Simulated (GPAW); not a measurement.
# Quasiparticle gap of CsI (Pm-3m) in GPAW

Aim: the G0W0 gap of CsI (Pm-3m) on LDA, step by step.

Calculated with GPAW 26.7.0; LDA and many-body steps on it, plane waves.

## (1) The structure

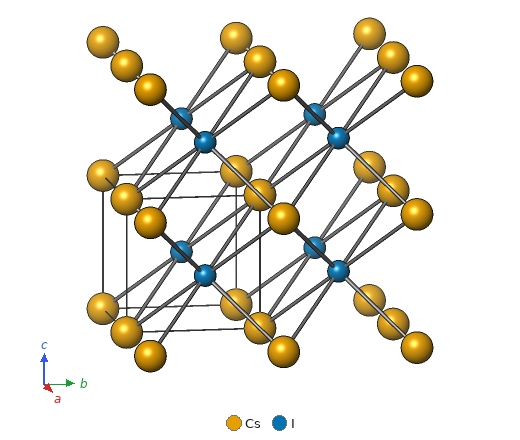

The cell as given, slightly off an axis (caesium orange, iodine blue). 2×2×2 cells are drawn. Some periodic images of atoms are drawn too.

Structure file:

```
Cs I
1.0
     4.56670    0.00000    0.00000
     0.00000    4.56670    0.00000
     0.00000    0.00000    4.56670
Cs I
1 1
Cartesian
  0.0000 0.0000 0.0000
  2.2833 2.2833 2.2833
```

The cell and positions come from the Crystallography Open Database and are kept as given unless a step says otherwise. Spin-orbit coupling is left out unless a step names it.

## (2) Ground state

This step: GPAW 26.7.0; DFT, LDA, plane waves, PAW.

The ground-state density comes first.

Contents of run.py:

```python
import json
import numpy as np
from gpaw.mpi import world
from ase import Atoms
from gpaw import GPAW, PW, FermiDirac

atoms = Atoms(['Cs', 'I'],
    cell=[[4.5667000000, 0.0000000000, 0.0000000000],
      [0.0000000000, 4.5667000000, 0.0000000000],
      [0.0000000000, 0.0000000000, 4.5667000000]],
    scaled_positions=[[0.0000000000, 0.0000000000, 0.0000000000],
      [0.5000000000, 0.5000000000, 0.5000000000]],
    pbc=(True, True, True))
calc = GPAW(mode=PW(450),
    xc='LDA',
    kpts={'size': (6, 6, 6), 'gamma': True},
    occupations=FermiDirac(0.001),
    nbands=-7,
    convergence={'density': 1e-6, 'bands': -3},
    maxiter=100,
    txt='gs.txt')
atoms.calc = calc
res = {'energy': atoms.get_potential_energy()}
kpts = calc.get_ibz_k_points()
res['kpts'] = kpts
res['eigenvalues'] = [calc.get_eigenvalues(kpt=k) for k in range(len(kpts))]
res['n_electrons'] = calc.get_number_of_electrons()
calc.write('gs.gpw')

if world.rank == 0:
    with open('result.json', 'w') as f:
        json.dump(res, f, default=lambda x: x.tolist())
```

Run with:

```console
mpirun -n 8 gpaw python run.py
```

Numbers of over 12 decimals in the logs are rounded to 6 here.

What it wrote:

```text
__  _  _
 | _ |_)|_||  |
 |__||  | ||/\| - 26.7.0

Input parameters:
  mode=PW(ecut=450.000000),
  convergence={'density': 1e-06, 'bands': -3},
  kpts=MonkhorstPack(size=(6, 6, 6), gamma=True),
  maxiter=100,
  nbands=-7,
  occupations=Occupations(name='fermi-dirac', width=0.001, fixmagmom=False),
  xc=XC(name='LDA')
  [... matrices ...]
Diagonalizing LCAO Hamiltonian
Converting LCAO to pw mode
    .----------.
   /|          |
  / |          |
 *  |          |
 |  |   I      |
 |  |          |
 |  .----------.
 | /          /
 |/          /
 Cs---------*

Atoms  # Å, Bohr magnetons
|   | symbol |        x |        y |        z |    initial magnetic moments |
| 0 |     Cs | 0.000000 | 0.000000 | 0.000000 | ( 0.0000,  0.0000,  0.0000) |
| 1 |      I | 2.283350 | 2.283350 | 2.283350 | ( 0.0000,  0.0000,  0.0000) |

Unit cell  # Å
| periodic |        x |        y |        z |  lengths |    angles |
|      yes | 4.566700 | 0.000000 | 0.000000 | 4.566700 | 90.000000 |
|      yes | 0.000000 | 4.566700 | 0.000000 | 4.566700 | 90.000000 |
|      yes | 0.000000 | 0.000000 | 4.566700 | 4.566700 | 90.000000 |

Number of symmetries: 48
Symmetry operations  # r_c * U_cc + t_c -> r_c
|    | kind |            matrix            |
|  0 |  E   |  1, 0, 0,  0, 1, 0,  0, 0, 1 |
|  1 |  σ   |  1, 0, 0,  0, 1, 0,  0, 0,-1 |
|  2 |  σ   |  1, 0, 0,  0, 0, 1,  0, 1, 0 |
|  3 |  C4  |  1, 0, 0,  0, 0, 1,  0,-1, 0 |
|  4 |  C4  |  1, 0, 0,  0, 0,-1,  0, 1, 0 |
|  5 |  σ   |  1, 0, 0,  0, 0,-1,  0,-1, 0 |
|  6 |  σ   |  1, 0, 0,  0,-1, 0,  0, 0, 1 |
|  7 |  C2  |  1, 0, 0,  0,-1, 0,  0, 0,-1 |
|  8 |  σ   |  0, 1, 0,  1, 0, 0,  0, 0, 1 |
|  9 |  C2  |  0, 1, 0,  1, 0, 0,  0, 0,-1 |
| 10 |  C3  |  0, 1, 0,  0, 0, 1,  1, 0, 0 |
| 11 |  S6  |  0, 1, 0,  0, 0, 1, -1, 0, 0 |
| 12 |  S6  |  0, 1, 0,  0, 0,-1,  1, 0, 0 |
| 13 |  C3  |  0, 1, 0,  0, 0,-1, -1, 0, 0 |
| 14 |  C4  |  0, 1, 0, -1, 0, 0,  0, 0, 1 |
| 15 |  S4  |  0, 1, 0, -1, 0, 0,  0, 0,-1 |
| 16 |  C3  |  0, 0, 1,  1, 0, 0,  0, 1, 0 |
| 17 |  S6  |  0, 0, 1,  1, 0, 0,  0,-1, 0 |
| 18 |  σ   |  0, 0, 1,  0, 1, 0,  1, 0, 0 |
| 19 |  C4  |  0, 0, 1,  0, 1, 0, -1, 0, 0 |
| 20 |  C2  |  0, 0, 1,  0,-1, 0,  1, 0, 0 |
| 21 |  S4  |  0, 0, 1,  0,-1, 0, -1, 0, 0 |
| 22 |  S6  |  0, 0, 1, -1, 0, 0,  0, 1, 0 |
| 23 |  C3  |  0, 0, 1, -1, 0, 0,  0,-1, 0 |
| 24 |  S6  |  0, 0,-1,  1, 0, 0,  0, 1, 0 |
| 25 |  C3  |  0, 0,-1,  1, 0, 0,  0,-1, 0 |
| 26 |  C4  |  0, 0,-1,  0, 1, 0,  1, 0, 0 |
| 27 |  σ   |  0, 0,-1,  0, 1, 0, -1, 0, 0 |
| 28 |  S4  |  0, 0,-1,  0,-1, 0,  1, 0, 0 |
| 29 |  C2  |  0, 0,-1,  0,-1, 0, -1, 0, 0 |
| 30 |  C3  |  0, 0,-1, -1, 0, 0,  0, 1, 0 |
| 31 |  S6  |  0, 0,-1, -1, 0, 0,  0,-1, 0 |
| 32 |  C4  |  0,-1, 0,  1, 0, 0,  0, 0, 1 |
| 33 |  S4  |  0,-1, 0,  1, 0, 0,  0, 0,-1 |
| 34 |  S6  |  0,-1, 0,  0, 0, 1,  1, 0, 0 |
| 35 |  C3  |  0,-1, 0,  0, 0, 1, -1, 0, 0 |
| 36 |  C3  |  0,-1, 0,  0, 0,-1,  1, 0, 0 |
| 37 |  S6  |  0,-1, 0,  0, 0,-1, -1, 0, 0 |
| 38 |  σ   |  0,-1, 0, -1, 0, 0,  0, 0, 1 |
| 39 |  C2  |  0,-1, 0, -1, 0, 0,  0, 0,-1 |
| 40 |  σ   | -1, 0, 0,  0, 1, 0,  0, 0, 1 |
| 41 |  C2  | -1, 0, 0,  0, 1, 0,  0, 0,-1 |
| 42 |  C2  | -1, 0, 0,  0, 0, 1,  0, 1, 0 |
| 43 |  S4  | -1, 0, 0,  0, 0, 1,  0,-1, 0 |
| 44 |  S4  | -1, 0, 0,  0, 0,-1,  0, 1, 0 |
| 45 |  C2  | -1, 0, 0,  0, 0,-1,  0,-1, 0 |
| 46 |  C2  | -1, 0, 0,  0,-1, 0,  0, 0, 1 |
| 47 |  i   | -1, 0, 0,  0,-1, 0,  0, 0,-1 |

BZ-sampling:
  Number of BZ points: 216
  Number of IBZ points: 20

  Monkhorst-Pack size: [6, 6, 6]
  Monkhorst-Pack shift: [0.083333, 0.083333, 0.083333]

K-points  # in reciprocal-cell coordinates
|     |                                coordinates |     weight |
|   0 | (  0.00000000,   0.00000000,   0.00000000) | 0.00462963 |
|   1 | (  0.16666667,   0.00000000,   0.00000000) | 0.02777778 |
|   2 | (  0.16666667,   0.16666667,   0.00000000) | 0.05555556 |
|   3 | (  0.16666667,   0.16666667,   0.16666667) | 0.03703704 |
|   4 | (  0.33333333,   0.00000000,   0.00000000) | 0.02777778 |
|   5 | (  0.33333333,   0.16666667,   0.00000000) | 0.11111111 |
|   6 | (  0.33333333,   0.16666667,   0.16666667) | 0.11111111 |
|   7 | (  0.33333333,   0.33333333,   0.00000000) | 0.05555556 |
|   8 | (  0.33333333,   0.33333333,   0.16666667) | 0.11111111 |
|   9 | (  0.33333333,   0.33333333,   0.33333333) | 0.03703704 |
| ... |                                            |            |
|  19 | (  0.50000000,   0.50000000,   0.50000000) | 0.00462963 |

Plane wave coefficients: 2103
Cutoff: 450.000000 eV

Spin-components: 1 (collinear spins)
Bands:           15
Projectors:      10
Spin-degeneracy: 2
Datatype:        complex128

  Storage: CPU
  Wave functions: 10_094_400 bytes (1_261_800 per core)
  Projectors: 14_132_160 bytes (1_766_520 per core)
  [... matrices ...]
Parallelization:
  kpt:    4
  domain: 2
  band:   1

Density:
  Valence electrons: 16.0
  Components: 1
  Grid points: [24 24 24]
  Charge: 0.0  # |e|

Potential:
  Grid points: [24 24 24]

species:
  Cs:
    name:    Caesium
    Z:       55.0
    valence: 9
    core:    46
    charge:  0.0  # [|e|]
    compensation charges:
      type: gauss
      rc: 0.33  # [Å]
      lmax: 2
    cutoffs:
      filter: 2.06  # [Å]
      core: 2.51  # [Å]
    projectors
    | kind |    occ | energy [eV] | rcut [Å] |
    |   5s |  2.000 |     -26.872 |    1.164 |
    |   6s |  1.000 |      -2.224 |    1.164 |
    |   5p |  6.000 |     -13.611 |    1.058 |
    |    p |        |      13.601 |    1.058 |
    |    d |        |       0.000 |    1.058 |

    Using partial waves for Cs as LCAO basis

  I:
    name:    Iodine
    Z:       53.0
    valence: 7
    core:    46
    charge:  0.0  # [|e|]
    compensation charges:
      type: gauss
      rc: 0.37  # [Å]
      lmax: 2
    cutoffs:
      filter: 2.06  # [Å]
      core: 2.90  # [Å]
    projectors
    | kind |    occ | energy [eV] | rcut [Å] |
    |   5s |  2.000 |     -17.626 |    1.164 |
    |   5p |  5.000 |      -7.241 |    1.164 |
    |    s |        |       9.585 |    1.164 |
    |    p |        |      19.970 |    1.164 |
    |    d |        |       0.000 |    1.164 |

    Using partial waves for I as LCAO basis

Reference energy: -405017.750494  # eV

eigensolver:
  PPCG
  Converge bands: -3
  niter=2

density mixing:
  MSR1-Mixer
  Pratt-step length: 0.05
  Maximum mixing coefficient: 0.75
  Old densities: 10
  SVD Regularization: 0.005
  Good broyden scale: 1.0
  Trust region scale: 1.0
  Backstep threshold: 4.0
  History deletion threshold: 6.0
  Fourier metric: weight=20.0, sigma=0.015

occupation numbers:
  Fermi-Dirac:
    width: 0.0010  # eV

poisson solver:
  ecut: 3600.000000  # eV

xc functional:
  name: None

Initialization done in: 1.931 s

convergence criteria:
- Maximum integral of absolute [dens]ity change: 1e-06 electrons / valence electron
- Maximum [total energy] change in last 3 cyles: 0.0005 eV / valence electron
- Maximum integral of absolute [eigenst]ate change: 4e-08 eV^2 / valence electron
maximum number of iterations: 100

SCF iterations
|iter     |     time |      energy | eigst |  dens |
|iter:   1|  |   -6.357679 | +1.25 |       |
|iter:   2|  |   -6.318748 | +0.23 | -1.30 |
|iter:   3|  |   -6.123305 | -0.34 | -1.33 |
|iter:   4|  |   -6.118882 | -1.33 | -1.82 |
|iter:   5|  |   -6.118492c| -1.49 | -2.30 |
|iter:   6|  |   -6.118497c| -3.15 | -2.99 |
|iter:   7|  |   -6.118498c| -3.82 | -3.61 |
|iter:   8|  |   -6.118498c| -5.13 | -4.57 |
|iter:   9|  |   -6.118498c| -6.30 | -5.37 |
|iter:  10|  |   -6.118498c| -7.71c| -5.77 |
|iter:  11|  |   -6.118498c| -8.71c| -6.74c|

Converged in 11 steps
SCF loop duration: 1.785 s (0.162 s/step)
Energy contributions relative to reference atoms: (reference = -405017.750494)
  [... matrices ...]
Energy contributions:
  Kinetic:           5.006578
  Coulomb:          -4.872612
  Zero:             -0.055997
  External:          0.000000
  Xc:               -6.196468
  Entropy:          -0.000000
  Spinorbit:         0.000000
  ----------------------------
  Free energy:      -6.118498
  Extrapolated:     -6.118498

dipole moment: (-25.716563, -25.716563, -25.716563)  # |e|*Ang

Fermi level: 3.879
Eigenvalues  # (at kpt = [0.000, 0.000, 0.000])
| band index |      eig [eV] | occ [0-2] |
|          0 |       -18.076 |     2.000 |
|          1 |        -8.432 |     2.000 |
|          2 |        -4.734 |     2.000 |
|          3 |        -4.734 |     2.000 |
|          4 |        -4.734 |     2.000 |
|          5 |         2.219 |     2.000 |
|          6 |         2.219 |     2.000 |
|          7 |         2.219 |     2.000 |
|          8 |         5.842 |     0.000 |
|          9 |         6.292 |     0.000 |
|         10 |         6.292 |     0.000 |
|         11 |        10.022 |     0.000 |
|         12 |        10.022 |     0.000 |
|         13 |        10.022 |     0.000 |
|         14 |        12.491 |     0.000 |

Gap: 3.533 eV
Transition (v -> c):
  (s=0, k=16, n=7, [0.50, 0.50, 0.00]) -> (s=0, k=0, n=8, [0.00, 0.00, 0.00])
Direct/indirect transitions are different
Direct gap: 3.623 eV
Transition at: (s=0, k=0, n=7, [0.00, 0.00, 0.00])
# Writing to gs.gpw (mode='')
  [... matrices ...]
```

Wall time 5.6 s (8 MPI ranks of Intel Xeon 6975P-C (Granite Rapids), shared host); peak memory 1.2 GiB; 41 s of CPU time.

Numbers from this step:

```yaml
total_energy: -6.118 eV
gap: 3.533 eV
k_of_the_valence_top: 0.5, 0.5, 0
k_of_the_conduction_bottom: 0, 0, 0
least_direct_gap: 3.623 eV
```

The gap is indirect, with the least direct gap 0.09 eV higher.

## (3) Empty states on the mesh, 4×4×4 mesh, 1426 bands

The sums over transitions need many empty states on a uniform mesh; this step solves for them.

Contents of run.py:

```python
import json
import numpy as np
from gpaw.mpi import world
from gpaw import GPAW

calc = GPAW('gs.gpw').fixed_density(kpts={'size': (4, 4, 4), 'gamma': True},
    parallel={'domain': 1, 'band': 1},
    txt='nscf.txt')
calc.diagonalize_full_hamiltonian(nbands=1426)
calc.write('full.gpw', mode='all')
res = {}
kpts = calc.get_ibz_k_points()
res['kpts'] = kpts
res['eigenvalues'] = [calc.get_eigenvalues(kpt=k) for k in range(len(kpts))]
res['n_electrons'] = calc.get_number_of_electrons()

if world.rank == 0:
    with open('result.json', 'w') as f:
        json.dump(res, f, default=lambda x: x.tolist())
```

Run with:

```console
mpirun -n 8 gpaw python run.py
```

What it wrote:

```text
Diagonalizing LCAO Hamiltonian
Converting LCAO to pw mode
convergence criteria:
- Maximum integral of absolute [eigenst]ate change: 4e-08 eV^2 / valence electron
maximum number of iterations: 100

SCF iterations
|iter     |     time |      energy | eigst |  dens |
|iter:   1|  |             | +1.32 |       |
|iter:   2|  |             | +0.05 |       |
|iter:   3|  |             | -0.56 |       |
[...]
|iter:   8|  |             | -6.39 |       |
|iter:   9|  |             | -7.33 |       |
|iter:  10|  |             | -7.74c|       |
SCF steps: 10
  __  _  _
 | _ |_)|_||  |
 |__||  | ||/\| - 26.7.0

Input parameters:
  mode=PW(ecut=450.000000),
  convergence={'density': 1e-06, 'bands': -3},
  gpts=array([24, 24, 24]),
  kpts=MonkhorstPack(size=(4, 4, 4), gamma=True),
  maxiter=100,
  nbands=15,
  occupations=Occupations(name='fermi-dirac', width=0.001, fixmagmom=False),
  parallel={'domain': 1, 'band': 1},
  xc=XC(name='LDA')
Matrix size: 2103x2103
# Writing to full.gpw (mode='all')
  [... matrices ...]

timing:  # [seconds]
  Total: 14.370  # ━━━━━━━━━━━━━━━━━━━━━━━━━━━━━━━━━━━━━━━━━━━━━━━━━━━━━━━━━━
```

Wall time 20 s (8 MPI ranks); peak memory 3.7 GiB.

Numbers from this step:

| Property | Result |
| --- | --- |
| gap | 3.533 eV |
| k of the valence top | 0.5, 0.5, 0 |
| k of the conduction bottom | 0, 0, 0 |
| least direct gap | 3.623 eV |
| k points computed | 10 |
| lowest point of the top converged band, above the valence top | 341.4586 eV |

On this mesh the gap is 3.533 eV.

## (4) Screening and self-energy, 4×4×4 mesh, 658 bands, screening to 210 eV

G0W0 replaces the xc potential by the self-energy, built once from these orbitals. Only a window of levels is corrected, while the sums run over the empty bands that the input names.

This step: G0W0 on LDA, plane waves, PAW.

Contents of run.py:

```python
import json
import numpy as np
from gpaw.mpi import world
from gpaw.response.g0w0 import G0W0

gw = G0W0('full.gpw',
    filename='gw',
    kpts=[0, 7],
    bands=(6, 10),
    ecut=210,
    nbands=658,
    integrate_gamma='WS',
    ppa=True)
gw.calculate()
res = {mode: {k: v for k, v in r.items() if k != 'sigma_eskwn'}
       for mode, r in gw.all_results.items()}

if world.rank == 0:
    with open('result.json', 'w') as f:
        json.dump(res, f, default=lambda x: x.tolist())
```

Run with:

```console
mpirun -n 8 gpaw python run.py
```

What it wrote:

```text
Using integrator: PointIntegrator
FrequencyGridDescriptor(from 0.000+0.000j to 0.000+27.211j eV, 2 points)
Nonperiodic BCs:  [False False False]
Using integrator: PointIntegrator
FrequencyGridDescriptor(from 0.000+0.000j to 0.000+27.211j eV, 2 points)
Nonperiodic BCs:  [False False False]
  ___  _ _ _
 |   || | | |
 | | || | | |
 |__ ||_____|
 |___|

BZ k-points: Symmetries present (total): 48

  [... matrices ...]
64 k-points: 4 x 4 x 4 Monkhorst-Pack grid + [1/8,1/8,1/8]
10 k-points in the irreducible part of the Brillouin zone
       k-points in crystal coordinates                weights
   0:     0.00000000    0.00000000    0.00000000          1/64
   1:     0.25000000    0.00000000    0.00000000          6/64
   2:     0.25000000    0.25000000    0.00000000         12/64
   3:     0.25000000    0.25000000    0.25000000          8/64
   4:     0.50000000    0.00000000    0.00000000          3/64
   5:     0.50000000    0.25000000    0.00000000         12/64
   6:     0.50000000    0.25000000    0.25000000         12/64
   7:     0.50000000    0.50000000    0.00000000          3/64
   8:     0.50000000    0.50000000    0.25000000          6/64
   9:     0.50000000    0.50000000    0.50000000          1/64

Distributing spins, k-points and bands (1 x 2 x 4) over 8 processes
Number of blocks: 1

Quasi particle states:
k-points (IBZ indices): [0, 7]
Band range: (6, 10)
  [... matrices ...]
Computational parameters:
Plane wave cut-off: 210 eV
Number of bands: 658
Coulomb cutoff: None
Broadening: 0.1 eV

fxc modes: GW
Kernel: RPA
Using Godby-Needs plasmon-pole approximation:
  Fitting energy: i*E0, E0 = 1.000 Hartree
Summing all q:

Calculating screened Coulomb potential
No Coulomb truncation
FrequencyGridDescriptor(from 0.000+0.000j to 0.000+27.211j eV, 2 points)
Removing empty qpoint cache files...

Calculating chi0 body with:
    Ground state adapter containing:
    Number of spins: 1
    Number of kpoints: 64
    Number of irreducible kpoints: 10
    Number of completely occupied states: 8
    Number of partially occupied states: 8
    Occupied states memory: 1.6875 M / cpu

    Linear response parametrization:
    q_c: [0.0, 0.0, 0.0]
    Number of frequency points: 2
    Planewave cutoff: 210.0
    Number of bands: 658
    Number of planewaves: 691
    Broadening (eta): 1e-06
    comm.size: 8
    kncomm.size: 8
    blockcomm.size: 1

    Memory estimate of potentially large arrays:
        chi0_wGG: 14.571564 M / cpu
Integrating chi0 body.

Symmetries of q_c:
    Direct symmetries (Uq -> q): 48
    Indirect symmetries (TUq -> q): 0
In total 48 allowed symmetries.

  [... matrices ...]
10 groups of equivalent kpoints. 84.375% reduction.

Integral kind: response function
Integrating chi0 head and wings.

Symmetries of q_c:
    Direct symmetries (Uq -> q): 48
    Indirect symmetries (TUq -> q): 0
In total 48 allowed symmetries.

  [... matrices ...]
10 groups of equivalent kpoints. 84.375% reduction.

Integral kind: response function wings

Calculating chi0 body with:
    Ground state adapter containing:
    Number of spins: 1
    Number of kpoints: 64
    Number of irreducible kpoints: 10
    Number of completely occupied states: 8
    Number of partially occupied states: 8
    Occupied states memory: 1.6875 M / cpu

    Linear response parametrization:
[... the further q-points ...]

Results:
f:      Occupation numbers
eps:     KS-eigenvalues [eV]
vxc:     KS vxc [eV]
exx:     Exact exchange [eV]
sigma:   Self-energies [eV]
dsigma:  Self-energy derivatives
Z:       Renormalization factors
qp:      QP-energies [eV]

k-point 0 (0): (0.000, 0.000, 0.000)                GW
band       f     eps     vxc     exx   sigma  dsigma       Z      qp
                                                                   GW
   6   1.000   2.219 -14.524 -17.282   1.196  -0.237   0.809   0.956
   7   1.000   2.219 -14.524 -17.282   1.196  -0.237   0.809   0.956
   8   0.000   5.842  -9.478  -5.165  -3.262  -0.175   0.851   6.737
   9   0.000   6.292  -7.973  -3.794  -3.259  -0.181   0.847   7.072

k-point 1 (7): (0.500, 0.500, 0.000)                GW
band       f     eps     vxc     exx   sigma  dsigma       Z      qp
                                                                   GW
   6   1.000   1.434 -13.751 -16.819   1.389  -0.266   0.790   0.107
   7   1.000   2.310 -14.517 -17.257   1.185  -0.236   0.809   1.052
   8   0.000   6.310  -8.276  -4.037  -3.287  -0.179   0.848   7.117
   9   0.000   7.043  -9.121  -4.747  -3.314  -0.180   0.847   7.940
```

The job ended after 10 min (8 MPI ranks; peak memory 4.2 GiB; 82 min of CPU time).

This step gave:

```yaml
g0w0_gap_on_the_points_computed: 5.685 eV
least_direct_g0w0_gap_on_the_computed_points: 5.781 eV
z_at_the_valence_top: 0.8088
z_at_the_conduction_bottom: 0.8509
starting_gap_on_the_mesh: 3.533 eV
k_of_the_valence_top: 0.5, 0.5, 0
k_of_the_conduction_bottom: 0, 0, 0
```

The gap on the mesh goes from 3.53 eV to 5.68 eV, a correction of +2.15 eV.

Limits: finite bands, cutoff and mesh; no spin-orbit coupling. v1 is the top filled band, c1 the lowest empty one. The levels before and after the correction (eV, zero at the valence-band top of each column):

```csv
,conduction bottom,valence top
Kohn-Sham,3.53,0.00
G0W0,5.68,0.00
```

```csv
,level,energy (eV)
Kohn-Sham,Γ v2-v1,-0.090
Kohn-Sham,Γ c1,3.533
Kohn-Sham,Γ c2,3.983
Kohn-Sham,(0.5 0.5 0) v2,-0.875
Kohn-Sham,(0.5 0.5 0) v1,0.000
Kohn-Sham,(0.5 0.5 0) c1,4.001
Kohn-Sham,(0.5 0.5 0) c2,4.733
G0W0,Γ v2-v1,-0.096
G0W0,Γ c1,5.685
G0W0,Γ c2,6.020
G0W0,(0.5 0.5 0) v2,-0.945
G0W0,(0.5 0.5 0) v1,0.000
G0W0,(0.5 0.5 0) c1,6.065
G0W0,(0.5 0.5 0) c2,6.889
```

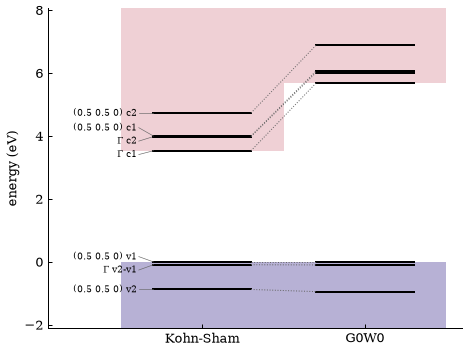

Levels before and after the correction. Shaded: valence and conduction bands.

## (5) Where the time went

Times are wall times on 8 MPI ranks of Intel Xeon 6975P-C (Granite Rapids), shared host, good to a factor of about two.

```csv
step,time,share,memory (GiB)
ground state,5.6 s,1 %,1.2
empty states on the mesh,20 s,3 %,3.7
screening and self-energy,10 min,96 %,4.2
```

## (6) Outcome

```json
{
 "LDA gap": "3.53 eV, indirect",
 "G0W0 gap on the mesh": "5.68 eV",
 "GW settings": "4×4×4 mesh, 658 bands, screening to 210 eV, Godby-Needs plasmon pole",
 "known limits": "not at the basis limit; no spin-orbit coupling"
}
```

What this shows: G0W0 moves the gap on the mesh from 3.53 eV to 5.68 eV (+2.15 eV), with Z of 0.81 and 0.85 at the edges. Only 2 of the mesh's irreducible points were corrected, so a valley elsewhere could overtake. The dearest step here is «screening and self-energy». Bands and cutoff are finite, so the gap is not at the basis limit. The miss can reach some tenths of an eV and take either sign; the mesh is an error of its own. These stock PAW sets were not made for GW; the filled d or f shell of I lies in the frozen core, which bears on start and correction. In the G0W0 run levels were corrected at 2 k points alone, so a gap called «on the mesh» is the least over those, and an edge elsewhere would be missed. The many-body steps are scalar-relativistic: spin-orbit coupling is not in them.

[Paths, hosts, dates, memory and timing lines, banners, echoed tables and standing remarks are left out of the program output.]

[Logs are printed without paths, hosts, clocks, repeated set-up lines and the standing remarks that a program may print on its own settings, such as how far it seeks lower states.]

[Runs of the session that timed out or met a known fault of the program may be left out.]

[Hosts, paths, dates, database ids (printed as entryN), source tags and the programs' standing remarks are cut or masked in the printed files.]
